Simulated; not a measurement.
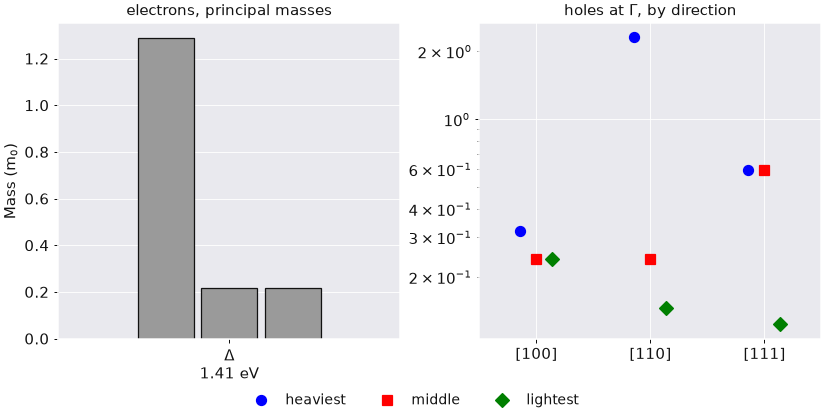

Effective masses at the band extrema of zincblende BP, space group F-43m (No. 216), 2 atoms in the primitive cell, in a cell relaxed beforehand (cubic a = 4.537 Å), in units of the free-electron mass, from finite differences of the levels. Left, the three principal masses of each conduction valley, with its energy above the valence top; right, the masses of the bands that meet at the valence top. Δ is the valley on the line from Γ to X.

r2SCAN, built-in PAW set, no spin polarisation, no spin-orbit coupling, 8×8×8 k mesh, 500 eV cutoff, fixed occupations.

### What are the masses of the lowest valley?

It lies at Δ, 1.41 eV above the valence top, with one mass of 1.29 and two of 0.219. Its 6 equivalent valleys give a density-of-states mass N^(2/3) (m1 m2 m3)^(1/3) = 1.3, and averaged over them a conductivity mass 3/(1/m1 + 1/m2 + 1/m3) = 0.302.

### How do the hole masses depend on direction?

Along [100] 0.318, 0.24 and 0.24; along [110] 2.31, 0.24 and 0.146; along [111] 0.597, 0.597 and 0.123.

The PAW data sets were made with another functional. LDA, GGA and most meta-GGA functionals understate gaps. Without spin-orbit coupling the bands that meet at the top aren't the heavy and light holes of experiment. An understated gap makes light masses too light.

Cost: a run of the calculation behind this (2 atoms in its input) took 1.6 s of wall time on one thread of Intel Xeon 6975P-C (Granite Rapids), with a peak memory of 0.33 GiB. Command: `dft run input.yaml --threads 1 --pin off --max-ram 3072MiB --backend cpu --events-out ev --progress --plain --runs-dir out`. The host was shared, and the program was a development build.
